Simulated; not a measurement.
Given this structure:

```
CELL_PARAMETERS angstrom
2.42246 0.00000 0.00000
-1.21123 2.09791 0.00000
0.00000 0.00000 16.86151
ATOMIC_POSITIONS crystal
C 0.33333 0.66667 0.74734
C 0.00000 0.00000 0.91933
C 0.33333 0.66667 0.91907
C 0.00000 0.00000 0.74759
C 0.00000 0.00000 0.08067
C 0.66667 0.33333 0.25266
C 0.00000 0.00000 0.25241
C 0.66667 0.33333 0.08093
C 0.66667 0.33333 0.41401
C 0.33333 0.66667 0.58599
C 0.66667 0.33333 0.58574
C 0.33333 0.66667 0.41426
```

Question: Before looking at a picture, describe the arrangement of atoms.

Answer: The element is carbon. Its lattice is rhombohedral (trigonal R), its space group R-3m (No. 166). The cell holds twelve atoms. The C atoms are each bonded to three C in a trigonal planar arrangement at 1.40 Å. The bonds build C layers parallel to (001).

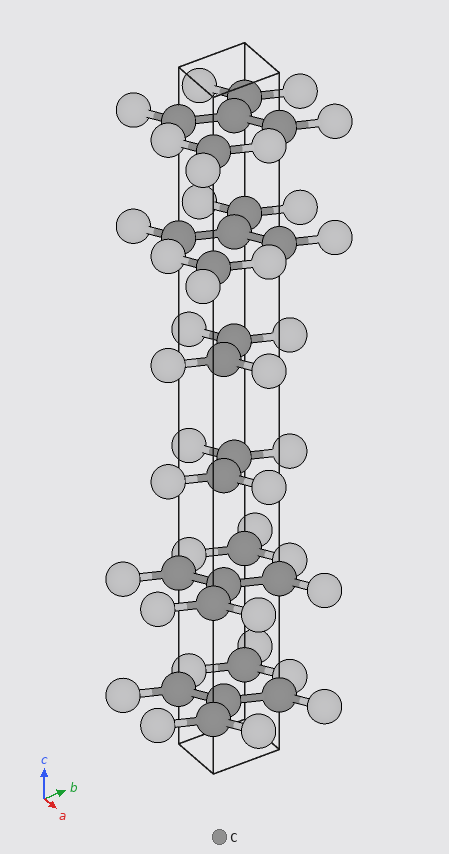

The crystal in a ball-and-stick representation, seen slightly off an axis. The lines enclose the conventional unit cell; boundary atoms appear with their images. Outside the box, the atoms bonded to those within are drawn, in fainter colours. Colours: carbon grey.

Starting structure: a structure as deposited in the Crystallography Open Database. The cell was then strained or its atoms displaced on purpose. It was set up as input for a calculation with the program.

Run time: the PBEsol phonon run behind this was stopped at its time limit after 2.9 min of wall time on one thread of Intel Xeon 6975P-C (Granite Rapids), with a peak memory of 2 GiB. Command: `dft run input.yaml --threads 1 --pin off --max-ram 3072MiB --backend cpu --events-out ev --progress --plain --runs-dir out`. The host was shared, and the program was a development build.
